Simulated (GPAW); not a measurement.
# Ge K-edge XANES of Cu2HgGeS4 (I-42m)

What does one-electron theory with a core hole give for the Ge K edge of Cu2HgGeS4 (I-42m)?

Program: GPAW 26.7.0. Level of theory: X-ray absorption from dipole matrix elements to empty bands, plane-wave PAW LDA, without spin-orbit coupling. Results are calculated unless marked as measured.

## Step 1: The structure

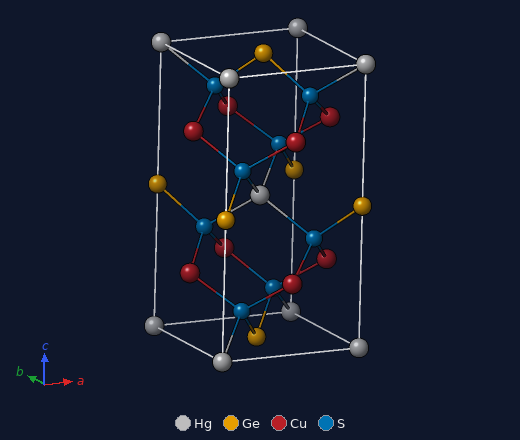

The starting structure, seen slightly off an axis (mercury light grey, germanium orange, copper red, sulfur blue). This picture shows the conventional cell, with its axes. Bonds to atoms that aren't drawn are left out. Some periodic images of atoms are drawn too.

## Step 2: Ground state of the crystal

The ground state comes first: it tells whether the system has a gap, which decides how the excited electron is treated.

The input, scf.py:

```python
import numpy as np
from ase import Atoms
from ase.parallel import parprint, paropen
from gpaw import GPAW, PW, FermiDirac, Mixer, MixerDif, setup_paths
from gpaw.test import gen
setup_paths.insert(0, '.')
gen('Ge', name='nch1s', xcname='LDA', corehole=(1, 0, 0), write_xml=True)
from gpaw.mpi import world
world.barrier()

atoms = Atoms('HgGeCu2S4',
    cell=[[-2.74365, 2.74365, 5.27115],
     [2.74365, -2.74365, 5.27115],
     [2.74365, 2.74365, -5.27115]],
    scaled_positions=[[0, 0, 0],
     [0.5, 0.5, 0],
     [0.25, 0.75, 0.5],
     [0.75, 0.25, 0.5],
     [0.1358, 0.6, 0],
     [0.8642, 0.8642, 0.4642],
     [0.6, 0.1358, 0],
     [0.4, 0.4, 0.5358]],
    pbc=True)
atoms.calc = calc = GPAW(legacy_gpaw=True, mode=PW(430, force_complex_dtype=True), xc='LDA', setups={1: 'nch1s'},
    kpts={'size': (6, 6, 6), 'gamma': True}, occupations=FermiDirac(0.05),
    charge=0, mixer=Mixer(0.1, 5, 50), maxiter=150,
    convergence={'density': 0.0001, 'eigenstates': 1e-6}, txt='scf.txt')
energy = atoms.get_potential_energy() + calc.get_reference_energy()
ef = calc.get_fermi_level()
out = dict(energy=energy, fermi=ef, forces=atoms.get_forces().tolist())
parprint(f'all-electron energy {energy:.4f} eV, Fermi level {ef:.4f} eV')
ev = np.array([[calc.get_eigenvalues(k, s) for k in range(len(calc.get_ibz_k_points()))] for s in range(calc.get_number_of_spins())])
out['homo'], out['lumo'], out['counts'] = ev[ev < ef].max(), ev[ev > ef].min(), sorted(set((ev < ef).sum((0, 2)).tolist()))
out['filled'] = (ev[:, 0] < ef).sum(1).tolist()
import json
with paropen('out.json', 'w') as f:
    json.dump(out, f)
```

Command:

```console
> OMP_NUM_THREADS=1 mpirun -n 4 gpaw python scf.py
```

Numbers of over 12 decimals in the logs are rounded to 6 here.

Output:

```text
Input parameters:
  convergence: {density: 0.0001,
                eigenstates: 1e-06}
  kpts: {gamma: True,
         size: (6, 6, 6)}
  maxiter: 150
  mixer: {backend: pulay,
          beta: 0.1,
          method: separate,
          nmaxold: 5,
          weight: 50}
  mode: {ecut: 430.0,
         force_complex_dtype: True,
         name: pw}
  occupations: {fixmagmom: False,
                name: fermi-dirac,
                width: 0.05}
  setups: {1: nch1s}

Initialize ...

[... PAW data sets ...]

Reference energy: -723083.308665  # eV

Spin-paired calculation

[... convergence settings ...]
Symmetries present (total): 8
  [... symmetry matrices ...]

216 k-points: 6 x 6 x 6 Monkhorst-Pack grid + [1/12,1/12,1/12]
30 k-points in the irreducible part of the Brillouin zone
       k-points in crystal coordinates                weights
   0:     0.00000000    0.00000000    0.00000000          1/216
   1:     0.16666667   -0.16666667    0.00000000          4/216
   2:     0.16666667   -0.16666667    0.16666667          4/216
   3:     0.16666667    0.00000000    0.00000000          8/216
   4:     0.16666667    0.16666667   -0.16666667          2/216
   5:     0.33333333   -0.33333333    0.00000000          4/216
   6:     0.33333333   -0.33333333    0.16666667          8/216
   7:     0.33333333   -0.33333333    0.33333333          4/216
   8:     0.33333333   -0.16666667    0.00000000         16/216
   9:     0.33333333   -0.16666667    0.16666667          8/216
          ...
  29:     0.50000000    0.50000000    0.50000000          1/216

Wave functions: Plane wave expansion
  Cutoff energy: 430.000 eV
  Number of coefficients (min, max): 3199, 3238
  Pulay-stress correction: 0.000000 eV/Ang^3 (de/decut=0.000000)
  Using FFTW library
  Wavefunction extrapolation:
    Improved wavefunction reuse through dual PAW basis

Occupation numbers: Fermi-Dirac:
  width: 0.0500  # eV

Eigensolver
   Davidson(niter=2)

Densities:
  Coarse grid: 32*32*32 grid
  Fine grid: 64*64*64 grid
  Total Charge: 0.000000

Density mixing:
  Method: separate
  Backend: pulay
  Linear mixing parameter: 0.1
  old densities: 5
  Width of damping distribution: 1.1
  Damping of long wavelength oscillations: 50

[... Hamiltonian set-up ...]
Number of atoms: 8
Number of atomic orbitals: 50
Number of bands in calculation: 45
Number of valence electrons: 68
Bands to converge: occupied

... initialized

Initializing position-dependent things.

Density initialized from atomic densities
Creating initial wave functions:
  45 bands from LCAO basis set

               S

           Ge
         S
             Cu
              S   Cu
                S

           Hg

Atomic positions and initial magnetic moments

Positions:
   0 Hg     0.000000    0.000000    0.000000    ( 0.0000,  0.0000,  0.0000)
   1 Ge     0.000000    0.000000    5.271150    ( 0.0000,  0.0000,  0.0000)
   2 Cu     2.743650    0.000000    2.635575    ( 0.0000,  0.0000,  0.0000)
   3 Cu     0.000000    2.743650    2.635575    ( 0.0000,  0.0000,  0.0000)
   4 S      1.273602   -1.273602    3.878512    ( 0.0000,  0.0000,  0.0000)
   5 S      1.273602    1.273602    6.663788    ( 0.0000,  0.0000,  0.0000)
   6 S     -1.273602    1.273602    3.878512    ( 0.0000,  0.0000,  0.0000)
   7 S      1.470048    1.470048    1.392638    ( 0.0000,  0.0000,  0.0000)

Unit cell:
           periodic     x           y           z      points  spacing
  1. axis:    yes   -2.743650    2.743650    5.271150    32     0.1521
  2. axis:    yes    2.743650   -2.743650    5.271150    32     0.1521
  3. axis:    yes    2.743650    2.743650   -5.271150    32     0.1213

  Lengths:   6.545247   6.545247   6.545247
  Angles:  130.434082 130.434082  72.713760

Effective grid spacing dv^(1/3) = 0.1692

iter:   1   -39.104849
iter:   2   -38.271926   -1.00  -1.26
iter:   3   -37.608498   -1.40  -1.31
iter:   4   -37.519185   -1.92  -1.43
iter:   5   -37.395453   -1.96  -1.57
iter:   6   -37.356277   -2.13  -1.89
iter:   7   -37.352076   -3.02  -2.40
iter:   8   -37.351093c  -3.47  -2.60
iter:   9   -37.348846c  -4.04  -2.94
iter:  10   -37.348851c  -5.05  -3.23
iter:  11   -37.349079c  -4.79  -3.27
iter:  12   -37.348903c  -5.07  -3.41
iter:  13   -37.348899c  -5.81  -3.67
iter:  14   -37.348901c  -6.22c -3.73
iter:  15   -37.348888c  -6.33c -3.78
iter:  16   -37.348888c  -7.10c -4.26c

Converged after 16 iterations.

Dipole moment: (-0.000000, 0.000000, -0.000000) |e|*Ang

Energy contributions relative to reference atoms: (reference = -723083.308665)

Kinetic:        +38.935273
Potential:      -36.628294
External:        +0.000000
XC:             -37.734709
Entropy (-ST):   -0.001789
Local:           -1.920264
SIC:             +0.000000
--------------------------
Free energy:    -37.349783
Extrapolated:   -37.348888

Showing only first 2 kpts
 Kpt  Band  Eigenvalues  Occupancy
  0    32      5.33741    1.73451
  0    33      5.33741    1.73451
  0    34      5.35673    1.63232
  0    35      7.30967    0.00000

  1    32      4.93775    1.99990
  1    33      5.25640    1.94121
  1    34      6.31389    0.00000
  1    35      7.74923    0.00000

Fermi level: 5.43126

No gap
No difference between direct/indirect transitions

Forces in eV/Ang:
  0 Hg    0.00000    0.00000    0.00000
  1 Ge    0.00000    0.00000    0.00000
  2 Cu   -0.00000    0.00000    0.00000
  3 Cu    0.00000   -0.00000    0.00000
  4 S    -0.23221    0.23221   -0.47379
  5 S    -0.23221   -0.23221    0.47379
  6 S     0.23221   -0.23221   -0.47379
  7 S     0.23221    0.23221    0.47379
Scalar-relativistic atomic LDA calculation for Ge (Germanium, Z=32)
Core hole in 1s state (1s occupation: 2.0)
600 radial gridpoints.
|------------------------------------------------|
|------------------------------------------------|
[... the atom generator's iteration count ...]

Energy contributions:
-------------------------
Kinetic:    +2131.696277
XC:           -76.507741
Potential:  -4150.554705
-------------------------
Total:      -2095.366170

state      eigenvalue         ekin         rmax
-----------------------------------------------
1s^2.0 :  -401.842866   515.090131        0.031
2s^2.0 :   -50.305902    98.964053        0.176
2p^6.0 :   -44.029760    96.564637        0.141
3s^2.0 :    -6.161413    22.614711        0.543
3p^6.0 :    -4.240727    20.252387        0.543
3d^10.0:    -1.086330    14.971427        0.502
4s^2.0 :    -0.438785     2.517022        1.731
4p^2.0 :    -0.148734     1.354017        2.197
-----------------------------------------------
(units: Bohr and Hartree)

Generating PAW setup
Kinetic energy of the core from tauc = 2147.271331
Cutoffs:
rc(s)=1.900
rc(p)=1.900
rc(d)=1.900
rc(vbar)=1.710
rc(comp)=1.900
rc(nct)=1.900

Kinetic energy of the core states: 2123.954199
Charge: 0.0
Core electrons: 28.0
Valence electrons: 4.0
Pseudo-core charge: 2.362372
Shape function alpha=2.770
Pseudo-electron charge 6.607509
state    eigenvalue         norm
--------------------------------
4s(2) :    -0.438785     1.111852
*s    :     0.561215
4p(2) :    -0.148734     1.010717
*p    :     0.851266
*d    :     0.000000
--------------------------------

Diagonalizing with gridspacing h=0.050

state   all-electron     PAW
-------------------------------
4s:      -0.438785    -0.439067
4p:      -0.148734    -0.148919
*d:                    0.033272
*f:                    0.068661
-------------------------------
all-electron energy -723120.6576 eV, Fermi level 5.4313 eV
```

Wall time 22 s (4 MPI ranks of Intel Xeon Platinum 8488C (Sapphire Rapids), shared host); peak memory 0.26 GiB.

The mesh shows no gap, so the system is treated as a metal and the core electron is put at the Fermi level (neutral cell).

## Step 3: Cell without a hole, the energy reference

The photon energy needs a difference of total energies, so the cell and mesh of the coming hole run are first run without a hole.

This run holds the same structure in another cell (a 6.545 → 5.487 Å, b 6.545 → 5.487 Å, α 130.4 → 114.8°, β 130.4 → 114.8°, γ 72.7 → 90.0°).

scf.py, as its differences from that of step 2:

```diff
@@ -11,5 +11,5 @@
 atoms = Atoms('HgGeCu2S4',
-    cell=[[-2.74365, 2.74365, 5.27115],
-     [2.74365, -2.74365, 5.27115],
-     [2.74365, 2.74365, -5.27115]],
+    cell=[[-5.4873, 0, 0],
+     [0, 5.4873, 0],
+     [2.74365, -2.74365, -5.27115]],
     scaled_positions=[[0, 0, 0],
@@ -18,9 +18,9 @@
      [0.75, 0.25, 0.5],
-     [0.1358, 0.6, 0],
-     [0.8642, 0.8642, 0.4642],
-     [0.6, 0.1358, 0],
-     [0.4, 0.4, 0.5358]],
+     [0.4, 0.4, 0.2642],
+     [0.1358, 0.6, 0.7358],
+     [0.8642, 0.8642, 0.2642],
+     [0.6, 0.1358, 0.7358]],
     pbc=True)
 atoms.calc = calc = GPAW(legacy_gpaw=True, mode=PW(430, force_complex_dtype=True), xc='LDA', setups={1: 'nch1s'},
-    kpts={'size': (6, 6, 6), 'gamma': True}, occupations=FermiDirac(0.05),
+    kpts={'size': (5, 5, 5), 'gamma': True}, occupations=FermiDirac(0.1),
     charge=0, mixer=Mixer(0.1, 5, 50), maxiter=150,
```

Output:

```text
Input parameters:
  convergence: {density: 0.0001,
                eigenstates: 1e-06}
  kpts: {gamma: True,
         size: (5, 5, 5)}
  maxiter: 150
  mixer: {backend: pulay,
          beta: 0.1,
          method: separate,
          nmaxold: 5,
          weight: 50}
  mode: {ecut: 430.0,
         force_complex_dtype: True,
         name: pw}
  occupations: {fixmagmom: False,
                name: fermi-dirac,
[...]
<dir> UserWarning: Initial realspace grid (27,27,32) inconsistent with symmetries.
  warnings.warn(
<dir> UserWarning: Initial realspace grid (27,27,32) inconsistent with symmetries.
  warnings.warn(
<dir> UserWarning: Using symmetrized grid: (32,32,32).

  warnings.warn('Using symmetrized grid: ({},{},{}).\n'.format(*N_c))
<dir> UserWarning: Using symmetrized grid: (32,32,32).

  warnings.warn('Using symmetrized grid: ({},{},{}).\n'.format(*N_c))
all-electron energy -723120.6575 eV, Fermi level 5.5658 eV
[key lines of the parts left out:]
Converged after 16 iterations.
Dipole moment: (0.000000, -0.000000, 0.000000) |e|*Ang
Free energy:    -37.353001
Fermi level: 5.56577
```

Wall time 16 s (4 MPI ranks); peak memory 0.25 GiB; 63 s of CPU time.

Reference energy: -723120.657 eV with the cores included.

(Part 1 of 2 ends here.)

[Banner, clock and machine lines of the logs are left out without a mark of their own.]

[Logs are printed without paths, hosts, clocks, repeated set-up lines and the standing remarks that a program may print on its own settings, such as how far it seeks lower states.]

[Hosts, paths, dates, database ids (printed as entryN), source tags and the programs' standing remarks are cut or masked in the printed files.]

[Lists of maxima count a maximum above −3 eV only where it reaches 4 % of the highest in the window and stands out from its surroundings by 2 % of it (1.5 % where it reaches 55 %); shoulders and weaker maxima are passed over, and of the rest the first, up to two pre-edge ones and the few strongest are named.]
